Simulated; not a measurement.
## Run report: Fe9Co7, geometry relaxation (part 1 of 3)

- system: Fe9Co7 (Pm-3m, 16 atoms in the cell)
- method: DFT PBE, scalar-relativistic, plane waves, PAW, spin-polarised

The structure derives from a Materials Project entry. It belongs to a series of runs on one base structure; here: the database's cell, atoms relaxed. Figures and captions count atoms from 1; the log counts them from 0 in places.

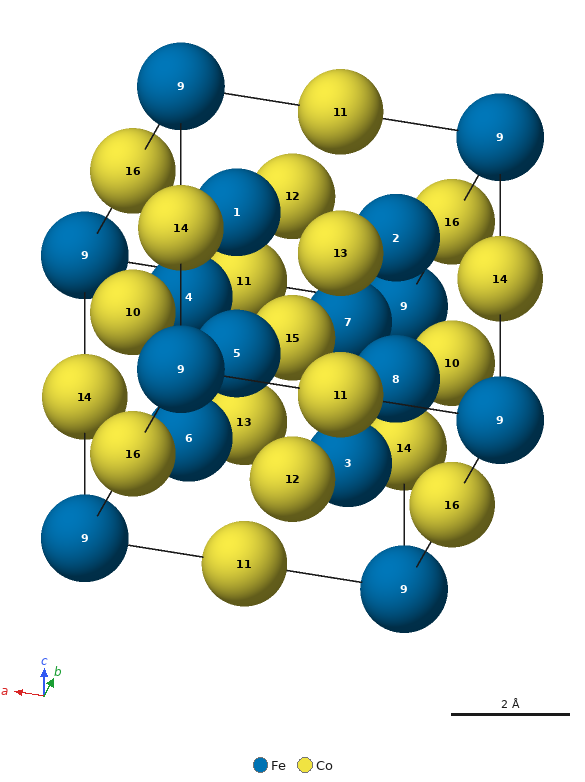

*The structure as given in the input (spheres-only view of the cell of the calculation, seen at an oblique angle; atoms are numbered from 1 in the order of the input).*

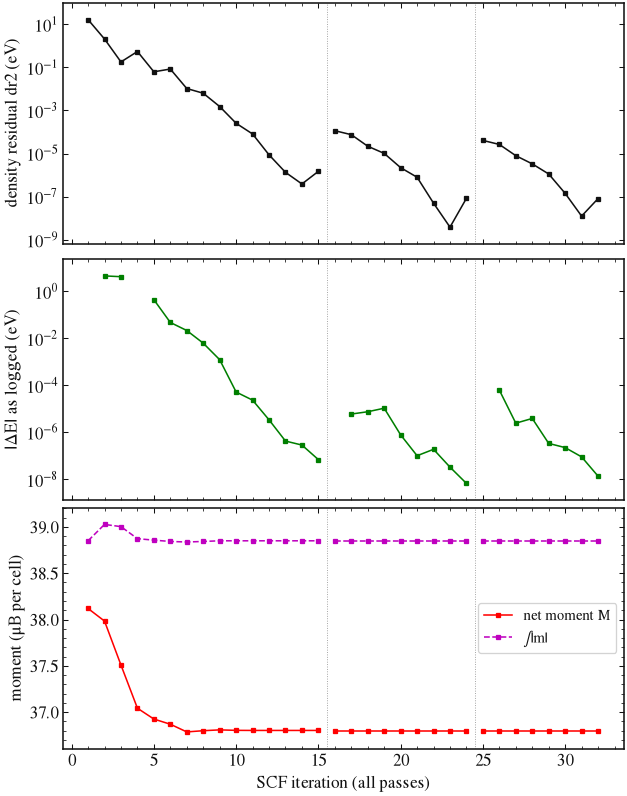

*Convergence of the self-consistent field: density residual dr2, size of the energy change and magnetic moment against the SCF iteration. The dotted lines part the SCF passes of the relaxation: geometry steps, rejected trials and re-solves on a re-selected basis.*

The passes take 15, 9 and 8 iterations. The net moment goes from 38.1 to 36.8 μB per cell.

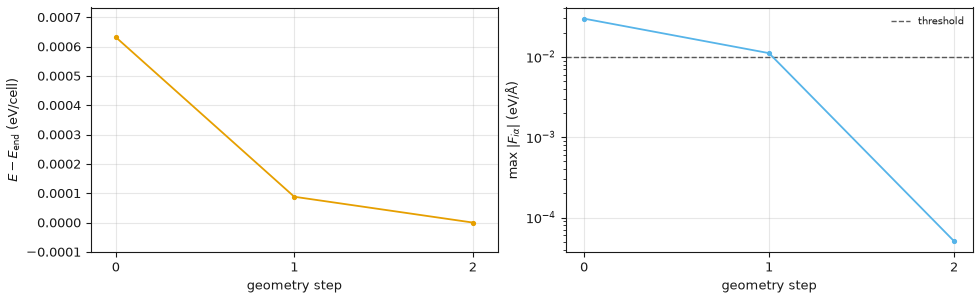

*Progress of the relaxation, step by step (the first geometry is step 0 here and step 1 in the log).*

The atoms keep their places (all moves are under 0.005 Å). The lattice vectors keep their values. The space group stays Pm-3m (No. 221). Over 2 geometry steps the energy falls by 0.6 meV per cell of the calculation. Largest force component: 0.03 eV/Å at the start, under 0.0001 eV/Å at the end.

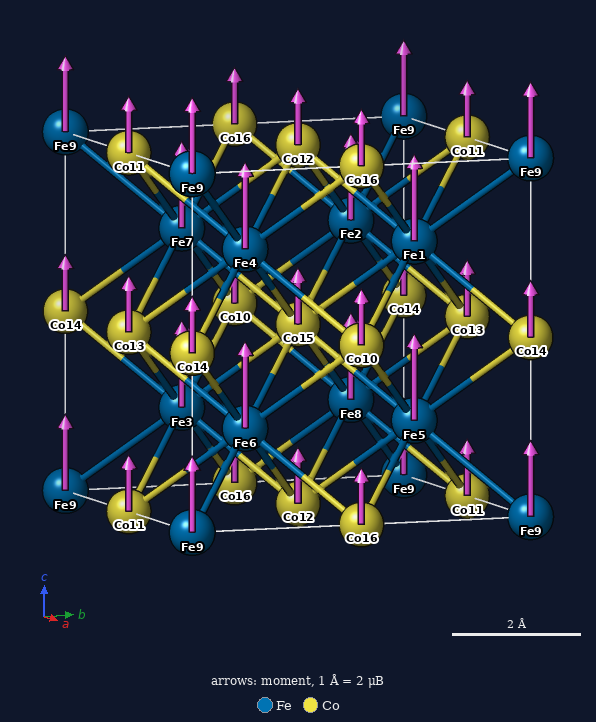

*Magnetic moments of the sites as pink arrows (ball-and-stick view of the cell of the calculation, seen slightly off an axis; atoms are numbered from 1 in the order of the input); small moments hardly show. The run is collinear, so the axis drawn is arbitrary.*

Site moments: Fe1, Fe2, Fe3, Fe4, Fe5, Fe6 and 2 more (2.79 μB); Fe9 (2.45 μB); Co11, Co14, Co16 (1.84 μB); Co10, Co12, Co13, Co15 (1.83 μB). They are counted near the atoms and needn't add up to the moment of the cell.

These pictures come from the run below.

**Input**
```yaml
crystal:
  lattice:
    - [5.67308726, 0.0, 0.0]
    - [0.0, 5.67308726, 0.0]
    - [0.0, 0.0, 5.67308726]
  atoms:
    - { symbol: Fe, position: [0.74957907, 0.74957907, 0.74957907], spin: 3.08 }
    - { symbol: Fe, position: [0.25042093, 0.74957907, 0.74957907], spin: 3.08 }
    - { symbol: Fe, position: [0.25042093, 0.25042093, 0.25042093], spin: 3.08 }
    - { symbol: Fe, position: [0.74957907, 0.25042093, 0.74957907], spin: 3.08 }
    - { symbol: Fe, position: [0.74957907, 0.74957907, 0.25042093], spin: 3.08 }
    - { symbol: Fe, position: [0.74957907, 0.25042093, 0.25042093], spin: 3.08 }
    - { symbol: Fe, position: [0.25042093, 0.25042093, 0.74957907], spin: 3.08 }
    - { symbol: Fe, position: [0.25042093, 0.74957907, 0.25042093], spin: 3.08 }
    - { symbol: Fe, position: [0.0, 0.0, 0.0], spin: 2.71 }
    - { symbol: Co, position: [0.0, 0.5, 0.5], spin: 2.01 }
    - { symbol: Co, position: [0.5, 0.0, 0.0], spin: 2.02 }
    - { symbol: Co, position: [0.5, 0.5, 0.0], spin: 2.01 }
    - { symbol: Co, position: [0.5, 0.0, 0.5], spin: 2.01 }
    - { symbol: Co, position: [0.0, 0.0, 0.5], spin: 2.02 }
    - { symbol: Co, position: [0.5, 0.5, 0.5], spin: 2.02 }
    - { symbol: Co, position: [0.0, 0.5, 0.0], spin: 2.02 }
basis:
  ecutwfc: 420
kpoints:
  mp_grid: { grid: [6, 6, 6] }
hamiltonian:
  xc: pbe
scf:
  occupations: { method: gaussian, width: 0.1 }
output:
  forces: true
  stress: true
  eigenvalues: true
  populations: true
magnetization:
  spin_polarized: true
relax:
  adjacent_minimum: "off"
  f_tol: 0.01
  max_steps: 40
```

Run as:
```bash
dft run input.yaml --threads 4 --pin off --max-ram 10240MiB --backend cpu --events-out ev --progress --plain --runs-dir out
```

**Output**
```
Warning: output.stress: scf.convergence.dr2_threshold = 1e-7 eV (the SCF's general default) is looser than the 1.6e-9 eV advised for a printed stress (1e-10 eV for each atom of the cell: 16). What an SCF threshold leaves in a stress goes as its square root, and in the free energy as the threshold itself, and one threshold admits the most on a small cell: of the crystals measured, under no hybrid functional and no lock of the moments, on runs that ended without the residual-converged pass, on stresses that held no estimate of that error, the worst erred by over 100 MPa in a component at 1e-7 eV an atom and by under 5 at 1e-10. Every solve of this run answers to scf.convergence.dr2_threshold, and the tensor of one is reported: a single SCF on the reported geometry and on this run's grids (its basis.xc_grid and basis.ecutrho_ratio typed), with scf.convergence.dr2_threshold at 1.6e-9 eV or tighter, prints it and tightens no other solve. Else set scf.convergence.dr2_threshold to 1.6e-9 eV or tighter. The threshold is an SCF's pass mark: one that does not reach it within its budget of iterations ends unconverged, or closes short of it on a stop that the run arms, and scf.convergence.dr2_threshold's page says what that costs each kind of run
Engine: dft, x86_64-unknown-linux-gnu
Pseudopotentials: kind: paw
Pseudopotential: Fe, paw, valence charge 16, recommended cutoff 420 eV (normal), Fe.paw
Pseudopotential: Co, paw, valence charge 17, recommended cutoff 420 eV (normal), Co.paw
Functional definition: PBE
  parameter kappa = 0.804
  parameter beta = 0.06672455060314922
  exchange = pbe_x(kappa = kappa, mu = beta*pi^2/3)
  correlation = pbe_c(beta = beta)
Crystal: 16 atoms, lattice volume = 182.582 Å³
Basis set: ecut = 420 eV, 3575 PW (Γ), exchange–correlation on 80×80×80 points (8 copies of the dense FFT grid, shifted against one another)
Bands: 183, of which v1, the nominal top of the filled ones, is band 132 counted from 1 (131 counted from 0)
Symmetry: 48 space group operations
Space group: Pm-3m (ITA 221), of the structure as read, at distance tolerance 5.7e-5 Å
Magnetic group: BNS 221.92 (UNI 1594), of the structure as read, at distance tolerance 5.7e-5 Å
k-points: 20 of 216
Non-local potential: Fe, projectors of the file, l = 0: 3, l = 1: 2, l = 2: 3, l = 3: 1
Non-local potential: Co, projectors of the file, l = 0: 3, l = 1: 2, l = 2: 3, l = 3: 1
PAW form: soft (Blöchl's): semilocal exchange-correlation on the pseudo side does not see the compensation charge
PAW one-centre angular grid: Fe, 590 points (default); XC on 64 Gauss nodes
PAW one-centre angular grid: Co, 590 points (default); XC on 64 Gauss nodes
Initial density: superposition of atomic densities (chi_scale 0.1, normalization cell)
Starting moments: Σ|m| = 41.46 μB on 16 of 16 sites
Initial wavefunctions: pseudopotential atomic-orbital guess
Functional: x = pbe(κ = 0.804, μ = 0.2195149727645171), c = pbe(β = 0.06672455060314922)
SCF iter   1: F=—  HF=-76204.964329 eV  |F-HF|=—  |Δ(HF+E_count)|=         —  Δρ=8.55e-2 (↑4.03e-2 ↓8.55e-2)  dr2=1.63e1  dr2_m=1.48e0  M=38.119 μB ∫|m|=38.850 μB  β_m=0.30  ethr=3.10e-3  ⟨swp⟩=4.8  Hψ=22377  notcnv=0  defer=233
Mixer restart at iter 1: flushing history
preconditioner: auto → Kerker (q_TF=auto, 2.899 Å⁻¹)  [metal: Δε(μ)=0.042 eV  Ē_g=8.426 eV  σ=0.100 eV  W_gap=0.23  n_scr=80 (ndim 8)  ℏωp=31.9 eV  f_vac=0.000  D(μ)=5.07/eV (n_scr^D=32)]
spin=Collinear: Kerker preconditioning applied to the charge; magnetization (m = ρ↑ − ρ↓) channel mixes plain (no charge-response kernel on spin).
SCF iter   2: F=—  HF=-76200.419902 eV  |F-HF|=—  |Δ(HF+E_count)|=    4.54e0  Δρ=4.18e-2 (↑1.42e-2 ↓4.18e-2)  dr2=2.06e0  dr2_m=9.66e-1  M=37.983 μB ∫|m|=39.027 μB  β_m=0.39  ethr=3.10e-3  ⟨swp⟩=2.3  Hψ=11506  notcnv=0  defer=981
SCF iter   3: F=—  HF=-76204.622262 eV  |F-HF|=—  |Δ(HF+E_count)|=    4.20e0  Δρ=1.53e-2 (↑1.49e-2 ↓1.53e-2)  dr2=1.78e-1  dr2_m=2.81e-1  M=37.508 μB ∫|m|=39.003 μB  β_m=0.58  ethr=7.82e-4  ⟨swp⟩=2.0  Hψ=9823  notcnv=0  defer=981
SCF iter   4: F=—  HF=-76207.994537 eV  |F-HF|=—  |Δ(HF+E_count)|=         —  Δρ=1.29e-2 (↑1.01e-2 ↓1.29e-2)  dr2=5.42e-1  dr2_m=3.60e-2  M=37.042 μB ∫|m|=38.873 μB  β_m=0.58  ethr=6.77e-5  ⟨swp⟩=2.3  Hψ=14354  notcnv=0  defer=986
Mixer restart at iter 4: flushing history
SCF iter   5: F=—  HF=-76208.436243 eV  |F-HF|=—  |Δ(HF+E_count)|=   4.42e-1  Δρ=5.48e-3 (↑5.48e-3 ↓3.69e-3)  dr2=6.21e-2  dr2_m=6.07e-3  M=36.925 μB ∫|m|=38.857 μB  β_m=0.58  ethr=6.77e-5  ⟨swp⟩=2.0  Hψ=14134  notcnv=0  defer=986
SCF iter   6: F=—  HF=-76208.483708 eV  |F-HF|=—  |Δ(HF+E_count)|=   4.75e-2  Δρ=4.45e-3 (↑3.29e-3 ↓4.45e-3)  dr2=8.34e-2  dr2_m=2.45e-3  M=36.869 μB ∫|m|=38.843 μB  β_m=0.65  ethr=2.36e-5  ⟨swp⟩=2.0  Hψ=13929  notcnv=0  defer=999
SCF iter   7: F=—  HF=-76208.505273 eV  |F-HF|=—  |Δ(HF+E_count)|=   2.16e-2  Δρ=2.45e-3 (↑1.14e-3 ↓2.45e-3)  dr2=1.04e-2  dr2_m=1.65e-3  M=36.786 μB ∫|m|=38.837 μB  β_m=0.82  ethr=2.36e-5  ⟨swp⟩=2.0  Hψ=11170  notcnv=0  defer=1000
SCF iter   8: F=—  HF=-76208.511520 eV  |F-HF|=—  |Δ(HF+E_count)|=   6.25e-3  Δρ=1.71e-3 (↑1.28e-3 ↓1.71e-3)  dr2=6.30e-3  dr2_m=7.45e-4  M=36.799 μB ∫|m|=38.843 μB  β_m=0.82  ethr=3.95e-6  ⟨swp⟩=2.0  Hψ=9650  notcnv=0  defer=999
SCF iter   9: F=—  HF=-76208.510278 eV  |F-HF|=—  |Δ(HF+E_count)|=   1.24e-3  Δρ=6.12e-4 (↑6.12e-4 ↓4.84e-4)  dr2=1.52e-3  dr2_m=3.70e-5  M=36.808 μB ∫|m|=38.850 μB  β_m=0.78  ethr=2.39e-6  ⟨swp⟩=2.0  Hψ=12602  notcnv=0  defer=999
SCF iter  10: F=—  HF=-76208.510330 eV  |F-HF|=—  |Δ(HF+E_count)|=   5.22e-5  Δρ=3.31e-4 (↑1.75e-4 ↓3.31e-4)  dr2=2.54e-4  dr2_m=2.12e-5  M=36.803 μB ∫|m|=38.850 μB  β_m=0.87  ethr=5.79e-7  ⟨swp⟩=2.0  Hψ=9681  notcnv=0  defer=999
SCF iter  11: F=—  HF=-76208.510354 eV  |F-HF|=—  |Δ(HF+E_count)|=   2.36e-5  Δρ=1.71e-4 (↑1.03e-4 ↓1.71e-4)  dr2=8.10e-5  dr2_m=3.86e-6  M=36.802 μB ∫|m|=38.850 μB  β_m=0.75  ethr=9.66e-8  ⟨swp⟩=2.0  Hψ=12594  notcnv=0  defer=999
SCF iter  12: F=—  HF=-76208.510350 eV  |F-HF|=—  |Δ(HF+E_count)|=   3.43e-6  Δρ=5.69e-5 (↑3.19e-5 ↓5.69e-5)  dr2=8.73e-6  dr2_m=4.13e-7  M=36.802 μB ∫|m|=38.850 μB  β_m=0.87  ethr=3.08e-8  ⟨swp⟩=2.0  Hψ=12586  notcnv=0  defer=999
SCF iter  13: F=—  HF=-76208.510350 eV  |F-HF|=—  |Δ(HF+E_count)|=   4.29e-7  Δρ=1.69e-5 (↑1.67e-5 ↓1.69e-5)  dr2=1.35e-6  dr2_m=8.41e-8  M=36.802 μB ∫|m|=38.850 μB  β_m=0.94  ethr=3.32e-9  ⟨swp⟩=2.0  Hψ=10062  notcnv=0  defer=999
SCF iter  14: F=—  HF=-76208.510350 eV  |F-HF|=—  |Δ(HF+E_count)|=   2.90e-7  Δρ=1.07e-5 (↑7.23e-6 ↓1.07e-5)  dr2=3.89e-7  dr2_m=2.16e-8  M=36.802 μB ∫|m|=38.850 μB  β_m=0.75  ethr=5.14e-10  ⟨swp⟩=2.0  Hψ=10157  notcnv=0  defer=999
SCF iter  15: F=-76208.510349 eV  HF=-76208.510350 eV  |F-HF|=1.34e-6  |Δ(HF+E_count)|=   6.97e-8  Δρ=2.47e-5 (↑6.45e-6 ↓2.47e-5)  dr2=1.50e-6  dr2_m=1.59e-7  M=36.802 μB ∫|m|=38.850 μB  ethr=1.48e-10  ⟨swp⟩=7.2  Hψ=33014  notcnv=0
SCF 1 converged in 15 iterations: F = -76208.510349 eV  dr2 = 1.50e-6
  greatest PAW one-centre occupation: 1.002 electrons in one spin orbital (limit 2), on the Fe atom at site 8 (counted from 0), in its partial waves of l = 1
relax step   1: F+E_penalty+E_count = -76208.51034897 eV  Δ(F+E_penalty+E_count) = +0.000e0 eV  max|allowed force component| = 2.988e-2 eV/Å  Δτ_max = 0.0000 Å  (15 SCF iters, dr2 threshold 2.50e-6 eV, accepted)
Initial density: handed on by an earlier stage of this run
Starting moments: Σ|m| = 41.46 μB on 16 of 16 sites; this step starts from the density that it was given
Initial wavefunctions: those handed on with the density
iter 1 solved again at ethr=4.53e-8 eV; its pass at ethr=3.10e-3 eV (dr2=1.19e-4 eV) is discarded
```

The PBE relaxation behind this (16 atoms in its input) took 4.9 min of wall time on 4 threads of Intel Xeon at 2.5 GHz (Skylake/Cascade Lake), with a peak memory of 1.7 GiB. The host was shared, and the program was a development build.
